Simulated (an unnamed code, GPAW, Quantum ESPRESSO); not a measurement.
# Angle-resolved view of the (110) face of bcc Rb (4-atom slab), part 4 of 7

How far below the vacuum do the levels of the (110) face of bcc Rb (4-atom slab) lie, and where along the normal do they sit?

unnamed code, Quantum ESPRESSO 7.5 and GPAW 26.7.0; DFT, PBE, plane-wave PAW, default files, scalar-relativistic (the session's first sound run).

So far, work function, upper face (eV): step 3 (relaxing the atoms, PBE) 2.26; step 4 (bands by layer, PBE) 2.26; step 5 (with LDA) 2.41.

**6. The same cell in Quantum ESPRESSO**

This step: DFT, PBE, plane waves, ultrasoft GBRV pseudopotentials, scalar-relativistic (Quantum ESPRESSO 7.5).

The main run's cell is run in Quantum ESPRESSO, with other potentials, to see which digits hang on the program.

scf.in

```
&control
  calculation = 'scf'
  prefix = 'pes'
  outdir = './tmp'
  pseudo_dir = './pp'
  tprnfor = .true.
/
&system
  ibrav = 0
  nat = 4
  ntyp = 1
  ecutwfc = 40.0
  ecutrho = 200.0
  occupations = 'smearing'
  nbnd = 36
  smearing = 'fd'
  degauss = 0.00367
/
&electrons
  conv_thr = 2.4e-08
  mixing_beta = 0.3
  electron_maxstep = 120
  mixing_mode = 'local-TF'
/
ATOMIC_SPECIES
Rb 85.4678 rb_pbe_v1.uspp.F.UPF
CELL_PARAMETERS angstrom
 4.854072388 0.000000000 0.000000000
 -6.472096518 4.576463336 0.000000000
 0.000000000 0.000000000 27.890000526
ATOMIC_POSITIONS crystal
Rb 0.000000000 0.000000000 0.713158844
Rb 0.000000000 0.500000000 0.571052948
Rb 0.000000000 0.000000000 0.428947052
Rb 0.000000000 0.500000000 0.286841156
K_POINTS automatic
14 14 1 0 0 0
```

Run with:

```bash
$ OMP_NUM_THREADS=1 mpirun -n 4 pw.x -nk 4 -in scf.in > scf.out
```

The program printed:

```text
Program PWSCF v.7.5 starts

     This program is part of the open-source Quantum ESPRESSO suite
     for quantum simulation of materials; please cite
         "P. Giannozzi et al., J. Phys.:Condens. Matter 21 395502 (2009);
         "P. Giannozzi et al., J. Phys.:Condens. Matter 29 465901 (2017);
         "P. Giannozzi et al., J. Chem. Phys. 152 154105 (2020);
          URL
     in publications or presentations arising from this work. More details at

     Parallel version (MPI & OpenMP), running on       4 processor cores
     Number of MPI processes:                 4
     Threads/MPI process:                     1

     MPI processes distributed on     1 nodes
     260041 MiB available memory on the printing compute node when the environment starts

     Current dimensions of program PWSCF are:
     Max number of different atomic species (ntypx) = 10
     Max number of k-points (npk) =  40000
     Max angular momentum in pseudopotentials (lmaxx) =  4
     Message from routine setup:
     using ibrav=0 with symmetry is DISCOURAGED, use correct ibrav instead

     K-points division:     npool     =       4
     Subspace diagonalization in iterative solution of the eigenvalue problem:
     a serial algorithm will be used

     G-vector sticks info
     --------------------
     sticks:   dense  smooth     PW     G-vecs:    dense   smooth      PW
     Sum        1259    1019    333               199847   143007   26857

     Using Slab Decomposition

     bravais-lattice index     =            0
     lattice parameter (alat)  =       9.1729  a.u.
     unit-cell volume          =    4181.0115 (a.u.)^3
     number of atoms/cell      =            4
     number of atomic types    =            1
     number of electrons       =        36.00
     number of Kohn-Sham states=           36
     kinetic-energy cutoff     =      40.0000  Ry
     charge density cutoff     =     200.0000  Ry
     scf convergence threshold =      2.4E-08
     mixing beta               =       0.3000
     number of iterations used =            8  local-TF  mixing
     Exchange-correlation= SLA  PW   PBE  PBE
                           (   1   4   3   4   0   0   0)

     celldm(1)=   9.172867  celldm(2)=   0.000000  celldm(3)=   0.000000
     celldm(4)=   0.000000  celldm(5)=   0.000000  celldm(6)=   0.000000

     crystal axes: (cart. coord. in units of alat)
               a(1) = (   1.000000   0.000000   0.000000 )
               a(2) = (  -1.333333   0.942809   0.000000 )
               a(3) = (   0.000000   0.000000   5.745691 )

     reciprocal axes: (cart. coord. in units 2 pi/alat)
               b(1) = (  1.000000  1.414214 -0.000000 )
               b(2) = (  0.000000  1.060660  0.000000 )
               b(3) = (  0.000000 -0.000000  0.174043 )

     PseudoPot. # 1 for Rb read from file:
     ./pp/rb_pbe_v1.uspp.F.UPF
     Pseudo is Ultrasoft + core correction, Zval =  9.0
     Generated by new atomic code, or converted to UPF format
     Using radial grid of  881 points,  6 beta functions with:
                l(1) =   0
                l(2) =   0
                l(3) =   1
                l(4) =   1
                l(5) =   2
                l(6) =   2
     Q(r) pseudized with  8 coefficients,  rinner =    1.900   1.900   1.900
                                                       1.900   1.900

     atomic species   valence    mass     pseudopotential
     Rb                9.00    85.46780     Rb( 1.00)

      4 Sym. Ops., with inversion, found ( 2 have fractional translation)

   Cartesian axes

     site n.     atom                  positions (alat units)
         1        Rb     tau(   1) = (   0.0000000   0.0000000   4.0975904  )
         2        Rb     tau(   2) = (  -0.6666667   0.4714045   3.2810938  )
         3        Rb     tau(   3) = (   0.0000000   0.0000000   2.4645973  )
         4        Rb     tau(   4) = (  -0.6666667   0.4714045   1.6481007  )

     number of k points=   100  Fermi-Dirac smearing, width (Ry)=  0.0037

     Number of k-points >= 100: set verbosity='high' to print them.

     Dense  grid:   199847 G-vectors     FFT dimensions: (  45,  72, 240)

     Smooth grid:   143007 G-vectors     FFT dimensions: (  40,  64, 216)

     Initial potential from superposition of free atoms

     starting charge      33.9780, renormalised to      36.0000

     negative rho (up, down):  3.039E-01 0.000E+00
     Starting wfcs are   40 randomized atomic wfcs

     Self-consistent Calculation

     iteration #  1     ecut=    40.00 Ry     beta= 0.30
     Davidson diagonalization with overlap
     ethr =  1.00E-02,  avg # of iterations =  7.1

     negative rho (up, down):  2.907E-01 0.000E+00

     total energy              =    -212.81402837 Ry
     estimated scf accuracy    <       0.59704218 Ry

     iteration #  2     ecut=    40.00 Ry     beta= 0.30
     Davidson diagonalization with overlap
     ethr =  1.66E-03,  avg # of iterations =  1.3

     negative rho (up, down):  2.462E-01 0.000E+00

     total energy              =    -212.49005968 Ry
     estimated scf accuracy    <       0.44659415 Ry

     iteration #  3     ecut=    40.00 Ry     beta= 0.30
     Davidson diagonalization with overlap
     ethr =  1.24E-03,  avg # of iterations =  2.4

     negative rho (up, down):  2.525E-01 0.000E+00

     total energy              =    -212.62273562 Ry
     estimated scf accuracy    <       0.07280728 Ry

     iteration #  4     ecut=    40.00 Ry     beta= 0.30
     Davidson diagonalization with overlap
     ethr =  2.02E-04,  avg # of iterations =  5.2

     negative rho (up, down):  2.961E-01 0.000E+00

     total energy              =    -212.60639390 Ry
     estimated scf accuracy    <       0.05527504 Ry

     iteration #  5     ecut=    40.00 Ry     beta= 0.30
     Davidson diagonalization with overlap
     ethr =  1.54E-04,  avg # of iterations =  2.0

     negative rho (up, down):  3.162E-01 0.000E+00

     total energy              =    -212.61124801 Ry
     estimated scf accuracy    <       0.00529897 Ry

     iteration #  6     ecut=    40.00 Ry     beta= 0.30
     Davidson diagonalization with overlap
     ethr =  1.47E-05,  avg # of iterations =  6.8

     negative rho (up, down):  3.185E-01 0.000E+00

     total energy              =    -212.61153852 Ry
     estimated scf accuracy    <       0.00201760 Ry

     iteration #  7     ecut=    40.00 Ry     beta= 0.30
     Davidson diagonalization with overlap
     ethr =  5.60E-06,  avg # of iterations =  2.8

     negative rho (up, down):  2.947E-01 0.000E+00

     total energy              =    -212.61021342 Ry
     estimated scf accuracy    <       0.00250701 Ry

     iteration #  8     ecut=    40.00 Ry     beta= 0.30
     Davidson diagonalization with overlap
     ethr =  5.60E-06,  avg # of iterations =  9.3

     negative rho (up, down):  2.931E-01 0.000E+00

     total energy              =    -212.61071710 Ry
     estimated scf accuracy    <       0.00098075 Ry

     iteration #  9     ecut=    40.00 Ry     beta= 0.30
     Davidson diagonalization with overlap
     ethr =  2.72E-06,  avg # of iterations =  3.1

     negative rho (up, down):  2.883E-01 0.000E+00

     total energy              =    -212.61018601 Ry
     estimated scf accuracy    <       0.00075542 Ry

     iteration # 10     ecut=    40.00 Ry     beta= 0.30
     Davidson diagonalization with overlap
     c_bands:  1 eigenvalues not converged
     c_bands:  1 eigenvalues not converged
     ethr =  2.10E-06,  avg # of iterations = 12.3

     negative rho (up, down):  2.868E-01 0.000E+00

     total energy              =    -212.61037694 Ry
     estimated scf accuracy    <       0.00012331 Ry

     iteration # 11     ecut=    40.00 Ry     beta= 0.30
     Davidson diagonalization with overlap
     c_bands:  1 eigenvalues not converged
     ethr =  3.43E-07,  avg # of iterations =  6.9

     negative rho (up, down):  2.878E-01 0.000E+00

     total energy              =    -212.61036878 Ry
     estimated scf accuracy    <       0.00006310 Ry

     iteration # 12     ecut=    40.00 Ry     beta= 0.30
     Davidson diagonalization with overlap
     ethr =  1.75E-07,  avg # of iterations =  6.2

     negative rho (up, down):  2.871E-01 0.000E+00

     total energy              =    -212.61040340 Ry
     estimated scf accuracy    <       0.00001256 Ry

     iteration # 13     ecut=    40.00 Ry     beta= 0.30
     Davidson diagonalization with overlap
     ethr =  3.49E-08,  avg # of iterations =  4.5

     negative rho (up, down):  2.866E-01 0.000E+00

     total energy              =    -212.61039764 Ry
     estimated scf accuracy    <       0.00001606 Ry

     iteration # 14     ecut=    40.00 Ry     beta= 0.30
     Davidson diagonalization with overlap
     ethr =  3.49E-08,  avg # of iterations =  2.5

     negative rho (up, down):  2.866E-01 0.000E+00

     total energy              =    -212.61040342 Ry
     estimated scf accuracy    <       0.00000552 Ry

     iteration # 15     ecut=    40.00 Ry     beta= 0.30
     Davidson diagonalization with overlap
     ethr =  1.53E-08,  avg # of iterations =  1.8

     negative rho (up, down):  2.865E-01 0.000E+00

     total energy              =    -212.61040186 Ry
     estimated scf accuracy    <       0.00000222 Ry

     iteration # 16     ecut=    40.00 Ry     beta= 0.30
     Davidson diagonalization with overlap
     ethr =  6.16E-09,  avg # of iterations =  2.6

     negative rho (up, down):  2.866E-01 0.000E+00

     total energy              =    -212.61040210 Ry
     estimated scf accuracy    <       0.00000006 Ry

     iteration # 17     ecut=    40.00 Ry     beta= 0.30
     Davidson diagonalization with overlap
     ethr =  1.78E-10,  avg # of iterations =  3.3

     negative rho (up, down):  2.866E-01 0.000E+00

     total energy              =    -212.61040227 Ry
     estimated scf accuracy    <       0.00000006 Ry

     iteration # 18     ecut=    40.00 Ry     beta= 0.30
     Davidson diagonalization with overlap
     ethr =  1.67E-10,  avg # of iterations =  1.8

     negative rho (up, down):  2.866E-01 0.000E+00

     End of self-consistent calculation

     Number of k-points >= 100: set verbosity='high' to print the bands.

     the Fermi energy is     0.2913 ev

!    total energy              =    -212.61040220 Ry
     estimated scf accuracy    <       0.00000001 Ry
     smearing contrib. (-TS)   =      -0.00229757 Ry
     internal energy E=F+TS    =    -212.60810463 Ry

     The total energy is F=E-TS. E is the sum of the following terms:
     one-electron contribution =    -464.03274790 Ry
     hartree contribution      =     232.68899926 Ry
     xc contribution           =     -51.95401777 Ry
     ewald contribution        =      70.68966178 Ry

     convergence has been achieved in  18 iterations

     negative rho (up, down):  2.866E-01 0.000E+00

     Forces acting on atoms (cartesian axes, Ry/au):

     atom    1 type  1   force =     0.00000000    0.00000000    0.00029314
     atom    2 type  1   force =     0.00000000    0.00000000    0.00022109
     atom    3 type  1   force =     0.00000000    0.00000000   -0.00022109
     atom    4 type  1   force =     0.00000000    0.00000000   -0.00029314

     Total force =     0.000519     Total SCF correction =     0.000159
     SCF correction compared to forces is large: reduce conv_thr to get better values

     XML data file, charge density, pseudopotentials, collected wavefunctions

     Called by init_run:

     Called by electrons:

     Called by c_bands:

     Called by *egterg:

     Called by h_psi:

     General routines

     Parallel routines

=------------------------------------------------------------------------------=
   JOB DONE.
=------------------------------------------------------------------------------=
```

Numbers from this step:

```yaml
free_energy: -2892.7119 eV
fermi_energy: 0.2913 eV
```

**7. Quantum ESPRESSO: planar potential**

pp.x writes the bare plus Hartree potential and average.x takes its planar mean, whose flat part in the vacuum is the vacuum level.

pp.in

```
&inputpp
  prefix = 'pes'
  outdir = './tmp'
  filplot = 'v.dat'
  plot_num = 11
/
```

average.in

```
1
v.dat
1.0
400
3
3.779
```

Run with:

```bash
$ OMP_NUM_THREADS=1 pp.x -in pp.in > pp.out
$ OMP_NUM_THREADS=1 average.x < average.in > average.out
```

The program printed:

```text
[banner, memory and clock lines left out]
Program POST-PROC v.7.5 starts

          URL

     ./tmp/pes.save/

     IMPORTANT: XC functional enforced from input :
     Exchange-correlation= PBE
                           (   1   4   3   4   0   0   0)
     Any further DFT definition will be discarded
     Please, verify this is what you really want

     G-vector sticks info

     negative rho (up, down):  2.866E-01 0.000E+00

     Calling punch_plot, plot_num =  11
     Writing data to file  v.dat
     Message from routine chdens:
     namelist plot not found or invalid, exiting
```

This step gave:

| Item | Value |
| --- | --- |
| work function, upper face | 2.261 eV |
| work function, lower face | 2.261 eV |

The planar mean, electrostatic potential oscillates, so the rows of the table below give means over windows of 2.5 Å about each position, cut where the curve ends. Its maxima inside the range that stand out by 2 % of the span (Å: eV): 10.0: 1.81, 13.9: 1.80, 17.9: 1.81. Its minima: 8.0: -8.62, 12.0: -8.53, 15.9: -8.53, 19.9: -8.62.

From the Fermi level. Planar mean, electrostatic potential against z; means over each step:

| z (Å) | planar mean, electrostatic potential (eV) |
| --- | --- |
| 0.0 | 2.26 |
| 2.5 | 2.26 |
| 5.0 | 2.05 |
| 7.5 | -3.14 |
| 10.0 | 0.937 |
| 12.5 | -2.92 |
| 15.0 | -2.03 |
| 17.5 | 0.340 |
| 20.0 | -3.35 |
| 22.5 | 1.89 |
| 25.0 | 2.25 |
| 27.5 | 2.26 |

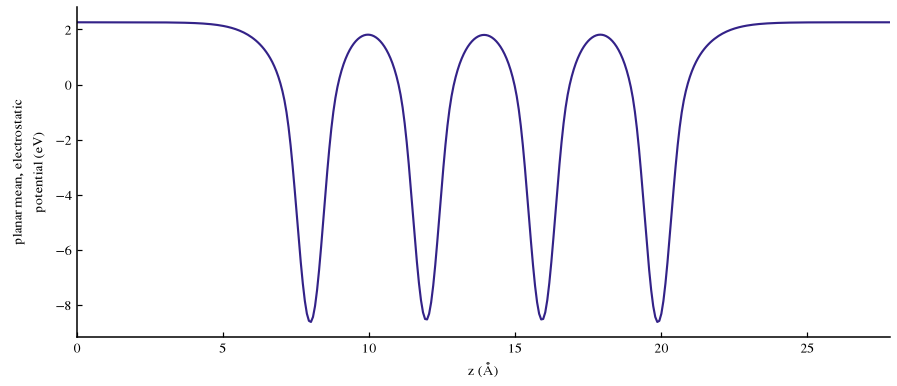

Planar mean, electrostatic potential, plotted against z.

(Continued in part 5 of 7.)

[Logs are printed without paths, hosts, clocks, repeated set-up lines and the standing remarks that a program may print on its own settings, such as how far it seeks lower states.]

[Hosts, paths, dates, database ids (printed as entryN), source tags and the programs' standing remarks are cut or masked in the printed files.]

[Maps of the electrostatic potential energy from the unnamed code leave out the sawtooth potential of an applied field or a dipole correction, so their vacuum need not be flat; work functions include it.]
